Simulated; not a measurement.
# GePH (singlet): correlated methods under varied settings at a displaced geometry (v1)

What do other methods and options give for GePH (singlet) at this geometry, and how long do they take?

Method: the settings change from run to run; program: unnamed code, Gaussian basis.

8 further runs of the same task are left out: 4 that didn't finish, 4 set aside as unsound or not needed.

**1. What is computed**

The geometry is a PBE0/def2-TZVP stationary point (not a proven minimum) with its atoms shifted at random (size 0.040 Å). No spin-orbit coupling is included. The filled d shell of Ge may be among the frozen orbitals whatever the setting's name suggests; the logs give the count.

3 atoms, charge 0, spin multiplicity 1.

Atoms are counted from 1 here; the program's logs count them from 0.

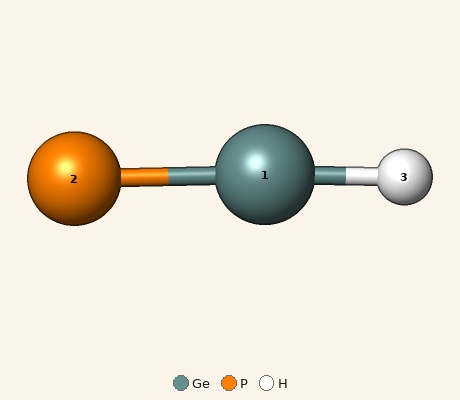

The geometry (germanium teal, phosphorus orange, hydrogen white); atoms are numbered from 1 in the order of the file.

**2. MP2 on RHF/STO-3G**

Contents of in.yaml:

```yaml
crystal:
  periodic: [false, false, false]
  atoms:
    - {symbol: Ge, position_ang: [-0.015433, -0.009008, 0.179440]}
    - {symbol: P, position_ang: [-0.016266, -0.025151, -1.826813]}
    - {symbol: H, position_ang: [0.031698, 0.034159, 1.647373]}
basis:
  gaussian: {orbitals: STO-3G}
magnetization: {spin_polarized: false}
correlation: {method: mp2, electrons: outside_noble_gas}
```

On the command line:

```bash
$ dft run in.yaml --threads 1 --pin off --events-out ev --progress --plain --max-ram 2393MiB
```

What it wrote:

```text
Functional definition: HF
  name "HF"
  cite "Fock, Z. Phys. 61, 126 (1930) doi:10.1007/BF01340294"
  parent pbe
  exchange = exact_x
  correlation = 0
285 factors; integrals over basis functions are off by at most 1.6e-5 eV
mean field evaluation 1: about -65010.4789 eV, gradient 1.7e1 eV
mean field evaluation 2: about -65010.4880 eV, gradient 1.7e1 eV
mean field evaluation 4: about -65011.7627 eV, gradient 1.5e0 eV
mean field evaluation 8: about -65011.7799 eV, gradient 5.2e-3 eV
mean field evaluation 16: about -65011.7795 eV, gradient 1.5e-1 eV
mean field evaluation 32: about -65006.6809 eV, gradient 1.4e1 eV
mean field evaluation 64: about -65004.1844 eV, gradient 2.6e0 eV
mean field -65011.77992977 eV, -2389.1388458519 hartree, gradient 2.4e-6 eV, S^2 0.000000; 8 other end points of the search recorded, 0 dependent functions left out; unrestricted orbitals would lower it
mean field evaluation 96: about -65012.8140 eV, gradient 6.4e-3 eV
unrestricted determinant -65012.82099544 eV, -2389.1771043096 hartree, S^2 1.2288
19 core orbitals not correlated, not the lowest: weight in the atoms' cores, before any rotation towards them, 0.844 or more for the frozen orbitals, at most 0.076 for the correlated occupied ones
reference -65011.77992977 eV, -2389.1388458519 hartree; 5, 5 occupied and 4, 4 virtual orbitals, 285 factors
second order -3.65946977 eV of doubles, -0.00000000 eV of singles
Total energy: -65015.43939954 eV, -2389.2733288854 hartree
```

It took 1.7 s on 1 thread of AMD EPYC, shared host.

**3. BCCD(T) on RHF/6-31G***

in.yaml, as its differences from that of step 2:

```diff
@@ -7,4 +7,5 @@
 basis:
-  gaussian: {orbitals: STO-3G}
+  gaussian: {orbitals: "6-31G*", point_charges: [{charge: 0.50, position_ang: [4.033, 0.893, -0.674]}]}
 magnetization: {spin_polarized: false}
-correlation: {method: mp2, electrons: outside_noble_gas}
+correlation: {method: bccd_t, electrons: valence}
+accuracy: high
```

The command is unchanged.

What it wrote:

```text
Functional definition: HF
  name "HF"
  cite "Fock, Z. Phys. 61, 126 (1930) doi:10.1007/BF01340294"
  parent pbe
  exchange = exact_x
  correlation = 0
926 factors; integrals over basis functions are off by at most 4.8e-9 eV
mean field evaluation 1: about -65749.8177 eV, gradient 1.7e1 eV
mean field evaluation 2: about -65749.8404 eV, gradient 1.7e1 eV
mean field evaluation 4: about -65751.1683 eV, gradient 2.1e0 eV
mean field evaluation 8: about -65751.1951 eV, gradient 1.0e-3 eV
mean field evaluation 16: about -65751.1392 eV, gradient 2.1e0 eV
mean field -65751.19509495 eV, -2416.3118519788 hartree, gradient 2.8e-8 eV, S^2 0.000000; 0 other end points of the search recorded, 0 dependent functions left out; unrestricted orbitals would lower it
14 core orbitals not correlated: weight in the atoms' cores, before any rotation towards them, 1.000 or more for the frozen orbitals, at most 0.000 for the correlated occupied ones
reference -65751.19509495 eV, -2416.3118519788 hartree; 10, 10 occupied and 32, 32 virtual orbitals, 926 factors
second order -10.14439197 eV of doubles, -0.00000000 eV of singles
cycle   1  -9.67251205 eV  change    4.7e-1 eV  update   1.2e-1
cycle   2  -10.06368476 eV  change   -3.9e-1 eV  update   4.4e-2
cycle   3  -10.15982432 eV  change   -9.6e-2 eV  update   2.6e-2
cycle   4  -10.15142822 eV  change    8.4e-3 eV  update   9.9e-3
cycle   5  -10.15842658 eV  change   -7.0e-3 eV  update   4.1e-3
cycle   6  -10.16072868 eV  change   -2.3e-3 eV  update   1.4e-3
cycle   7  -10.16168756 eV  change   -9.6e-4 eV  update   3.9e-4
cycle   8  -10.16159571 eV  change    9.2e-5 eV  update   1.1e-4
cycle   9  -10.16171487 eV  change   -1.2e-4 eV  update   4.1e-5
cycle  10  -10.16168006 eV  change    3.5e-5 eV  update   1.6e-5
cycle  11  -10.16168953 eV  change   -9.5e-6 eV  update   5.9e-6
cycle  12  -10.16168821 eV  change    1.3e-6 eV  update   2.4e-6
cycle  13  -10.16168732 eV  change    9.0e-7 eV  update   9.7e-7
cycle  14  -10.16168718 eV  change    1.3e-7 eV  update   4.0e-7
cycle  15  -10.16168749 eV  change   -3.0e-7 eV  update   1.8e-7
cycle  16  -10.16168745 eV  change    3.4e-8 eV  update   8.7e-8
cycle  17  -10.16168742 eV  change    3.2e-8 eV  update   6.3e-8
cycle  18  -10.16168747 eV  change   -5.3e-8 eV  update   3.8e-8
cycle  19  -10.16168826 eV  change   -7.9e-7 eV  update   1.8e-7
cycle  20  -10.16168832 eV  change   -5.8e-8 eV  update   7.3e-8
cycle  21  -10.16168838 eV  change   -6.7e-8 eV  update   3.4e-8
cycle  22  -10.16168839 eV  change   -8.9e-9 eV  update   1.6e-8
cycle  23  -10.16168840 eV  change   -2.2e-9 eV  update   8.1e-9
cycle  24  -10.16168840 eV  change   -4.2e-9 eV  update   6.0e-9
cycle  25  -10.16168840 eV  change   -4.1e-9 eV  update   4.5e-9
cycle  26  -10.16168841 eV  change   -4.8e-9 eV  update   2.3e-9
cycle  27  -10.16168841 eV  change   -1.0e-9 eV  update  5.2e-10
perturbative correction -0.47871743 eV, -0.0175925412 hartree
Total energy: -65761.83550080 eV, -2416.7028796812 hartree
```

Run time: 7 s. Hardware: 1 thread of AMD EPYC, shared host.

From the report: correlation -10.6404 eV; largest double amplitude 0.13.

**4. CCSDT(Q)/6-31G**

Contents of in.yaml:

```yaml
crystal:
  periodic: [false, false, false]
  atoms:
    - {symbol: Ge, position_ang: [-0.015433, -0.009008, 0.179440]}
    - {symbol: P, position_ang: [-0.016266, -0.025151, -1.826813]}
    - {symbol: H, position_ang: [0.031698, 0.034159, 1.647373]}
basis:
  gaussian: {orbitals: 6-31G}
magnetization: {spin_polarized: false}
hamiltonian: {xc: {name: B3LYP}}
correlation: {method: ccsdt_q, electrons: valence}
scf: {lower_state_search: off}
```

Launched as before.

What it wrote:

```text
Functional definition: B3LYP
  name "B3LYP"
  cite "Stephens, Devlin, Chabalowski & Frisch, J. Phys. Chem. 98, 11623 (1994) doi:10.1021/j100096a001"
  cite "Becke, Phys. Rev. A 38, 3098 (1988) doi:10.1103/PhysRevA.38.3098"
  cite "Lee, Yang & Parr, Phys. Rev. B 37, 785 (1988) doi:10.1103/PhysRevB.37.785"
  cite "Vosko, Wilk & Nusair, Can. J. Phys. 58, 1200 (1980) doi:10.1139/p80-159"
  parameter a0 = 0.2
  parameter ax = 0.72
  parameter ac = 0.81
  exchange = (1 - a0 - ax)*slater_x + ax*b88_x + a0*exact_x
  correlation = (1 - ac)*vwn_rpa_c + ac*lyp_c
these checks for a lower state are left out or cut short: stability, starts, cluster_reference, orbital_swaps, neighbouring_geometries, increment
741 factors; integrals over basis functions are off by at most 4.8e-8 eV
mean field evaluation 1: about -65810.5262 eV, gradient 2.4e1 eV
mean field evaluation 2: about -65810.5510 eV, gradient 2.4e1 eV
mean field evaluation 4: about -65812.4295 eV, gradient 6.7e0 eV
mean field evaluation 8: about -65812.6353 eV, gradient 4.0e-2 eV
mean field evaluation 16: about -65812.6353 eV, gradient 6.3e-6 eV
mean field -65812.63525841 eV, -2418.5697363401 hartree, gradient 6.3e-6 eV, S^2 0.000000; 0 other end points of the search recorded, 0 dependent functions left out
14 core orbitals not correlated: weight in the atoms' cores, before any rotation towards them, 1.000 or more for the frozen orbitals, at most 0.000 for the correlated occupied ones
reference -65748.46447639 eV, -2416.2115035976 hartree; 10, 10 occupied and 20, 20 virtual orbitals, 741 factors
second order -8.24212279 eV of doubles, -0.27152880 eV of singles
cycle   1  -7.62436783 eV  change    8.7e-1 eV  update   1.3e-1
cycle   2  -8.03521961 eV  change   -4.1e-1 eV  update   7.7e-2
cycle   3  -8.27944074 eV  change   -2.4e-1 eV  update   2.7e-2
cycle   4  -8.28490642 eV  change   -5.5e-3 eV  update   1.3e-2
cycle   5  -8.28506784 eV  change   -1.6e-4 eV  update   6.4e-3
cycle   6  -8.29057487 eV  change   -5.5e-3 eV  update   2.0e-3
cycle   7  -8.29129300 eV  change   -7.2e-4 eV  update   6.9e-4
cycle   8  -8.29126446 eV  change    2.9e-5 eV  update   2.1e-4
cycle   9  -8.29120477 eV  change    6.0e-5 eV  update   7.8e-5
cycle  10  -8.29114885 eV  change    5.6e-5 eV  update   3.2e-5
cycle  11  -8.29114612 eV  change    2.7e-6 eV  update   1.4e-5
cycle  12  -8.29113812 eV  change    8.0e-6 eV  update   5.8e-6
cycle  13  -8.29114368 eV  change   -5.6e-6 eV  update   2.4e-6
cycle  14  -8.29114337 eV  change    3.1e-7 eV  update   7.4e-7
perturbative correction -0.04314244 eV, -0.0015854554 hartree
Total energy: -65756.79876221 eV, -2416.5177829521 hartree
Checks for a lower state left out: stability, starts, cluster_reference, orbital_swaps, neighbouring_geometries, increment
```

Wall time 14 s (1 thread of AMD EPYC, shared host).

From the report: correlation -8.3343 eV; T1 0.011; largest double amplitude 0.15. The orbitals are Kohn-Sham ones, so correlation energy and T1 don't compare with those on Hartree-Fock orbitals.

**5. CCSDT(Q) on UHF/6-31G**

Contents of in.yaml:

```yaml
crystal:
  periodic: [false, false, false]
  atoms:
    - {symbol: Ge, position_ang: [-0.015433, -0.009008, 0.179440]}
    - {symbol: P, position_ang: [-0.016266, -0.025151, -1.826813]}
    - {symbol: H, position_ang: [0.031698, 0.034159, 1.647373]}
basis:
  gaussian: {orbitals: 6-31G}
magnetization: {spin_polarized: true, initial_magnetization: 0}
hamiltonian: {pseudopotentials: {relativity: none}}
correlation: {method: ccsdt_q, electrons: outside_noble_gas}
scf: {lower_state_search: light}
```

Launched as before.

What it wrote:

```text
Functional definition: HF
  name "HF"
  cite "Fock, Z. Phys. 61, 126 (1930) doi:10.1007/BF01340294"
  parent pbe
  exchange = exact_x
  correlation = 0
741 factors; integrals over basis functions are off by at most 4.8e-8 eV
mean field evaluation 1: about -65747.2686 eV, gradient 1.3e1 eV
mean field evaluation 2: about -65747.3303 eV, gradient 1.3e1 eV
mean field evaluation 4: about -65748.8404 eV, gradient 1.1e0 eV
mean field evaluation 8: about -65748.8580 eV, gradient 6.2e-4 eV
mean field evaluation 16: about -65749.1835 eV, gradient 1.4e-1 eV
mean field evaluation 32: about -65749.1843 eV, gradient 2.7e-3 eV
mean field evaluation 64: about -65745.1721 eV, gradient 9.4e0 eV
mean field evaluation 96: about -65745.3727 eV, gradient 9.3e0 eV
mean field evaluation 128: about -65744.9288 eV, gradient 4.2e0 eV
mean field evaluation 160: about -65746.3282 eV, gradient 2.6e-3 eV
mean field evaluation 192: about -65746.3376 eV, gradient 1.6e-3 eV
mean field evaluation 224: about -65746.3913 eV, gradient 1.0e1 eV
mean field evaluation 256: about -65746.3376 eV, gradient 3.7e-3 eV
mean field evaluation 288: about -65741.8146 eV, gradient 3.2e0 eV
mean field evaluation 320: about -65744.7425 eV, gradient 1.7e0 eV
mean field evaluation 352: about -65746.3374 eV, gradient 4.4e-2 eV
mean field -65749.18428702 eV, -2416.2379561501 hartree, gradient 2.7e-6 eV, S^2 0.868406; 5 other end points of the search recorded, 0 dependent functions left out
determinant -65749.18428702 eV, -2416.2379561501 hartree, with singles and doubles -65752.70331595 eV, -2416.3672780783 hartree
determinant -65746.33759754 eV, -2416.1333422414 hartree, with singles and doubles -65749.01758776 eV, -2416.2318300653 hartree
determinant -65746.32821075 eV, -2416.1329972834 hartree, with singles and doubles -65749.00678457 eV, -2416.2314330556 hartree
determinant -65748.85804944 eV, -2416.2259671402 hartree, with singles and doubles -65752.72772267 eV, -2416.3681750085 hartree
determinant -65749.18428702 eV, -2416.2379561501 hartree, with singles and doubles -65752.71885637 eV, -2416.3678491782 hartree
determinant -65748.85804944 eV, -2416.2259671402 hartree, with singles and doubles -65752.72953124 eV, -2416.3682414722 hartree
19 core orbitals not correlated: weight in the atoms' cores, before any rotation towards them, 0.995 or more for the frozen orbitals, at most 0.002 for the correlated occupied ones
reference -65748.85804944 eV, -2416.2259671402 hartree; 5, 5 occupied and 20, 20 virtual orbitals, 741 factors
second order -3.57879066 eV of doubles, -0.00000000 eV of singles
cycle   1  -3.55807437 eV  change    2.1e-2 eV  update   1.2e-1
cycle   2  -3.81588496 eV  change   -2.6e-1 eV  update   6.1e-2
cycle   3  -4.00711551 eV  change   -1.9e-1 eV  update   2.7e-2
cycle   4  -4.02452300 eV  change   -1.7e-2 eV  update   1.1e-2
cycle   5  -4.02727867 eV  change   -2.8e-3 eV  update   6.2e-3
cycle   6  -4.02902805 eV  change   -1.7e-3 eV  update   2.1e-3
cycle   7  -4.02859901 eV  change    4.3e-4 eV  update   7.5e-4
cycle   8  -4.02864165 eV  change   -4.3e-5 eV  update   2.1e-4
cycle   9  -4.02864845 eV  change   -6.8e-6 eV  update   8.7e-5
cycle  10  -4.02861837 eV  change    3.0e-5 eV  update   3.3e-5
cycle  11  -4.02862447 eV  change   -6.1e-6 eV  update   1.5e-5
cycle  12  -4.02861976 eV  change    4.7e-6 eV  update   5.5e-6
cycle  13  -4.02862187 eV  change   -2.1e-6 eV  update   2.3e-6
cycle  14  -4.02862367 eV  change   -1.8e-6 eV  update   8.5e-7
cycle  15  -4.02862396 eV  change   -2.8e-7 eV  update   3.1e-7
perturbative correction -0.03539787 eV, -0.0013008476 hartree
Total energy: -65752.92207126 eV, -2416.3753171875 hartree
```

Wall time 18 s (1 thread of AMD EPYC, shared host).

From the report: ⟨S²⟩ of the determinant 0.000 (pure singlet: 0.00); correlation -4.0640 eV; T1 0.018; largest double amplitude 0.16.

**6. All runs side by side**

| level | correlated | functions | energy (eV) | time |
| --- | --- | --- | --- | --- |
| MP2 on RHF/STO-3G | outside noble gas | 28 | -65015.4394 | 1.7 s |
| BCCD(T) on RHF/6-31G* (beside a point charge) | valence | 56 | -65761.8355 | 7 s |
| CCSDT(Q)/6-31G (on B3LYP orbitals) | valence | 44 | -65756.7988 | 14 s |
| CCSDT(Q) on UHF/6-31G | outside noble gas | 44 | -65752.9221 | 18 s |

**7. Outcome**

| quantity | value |
| --- | --- |
| runs | 4 |
| quickest | MP2 on RHF/STO-3G, 1.7 s |
| slowest | CCSDT(Q) on UHF/6-31G, 18 s |

In words: Total energies in different bases, with other cores or another treatment of relativity can't be set against each other. CCSDT(Q) on UHF/6-31G took 10 times as long as MP2 on RHF/STO-3G; the jobs differ in more than the method.
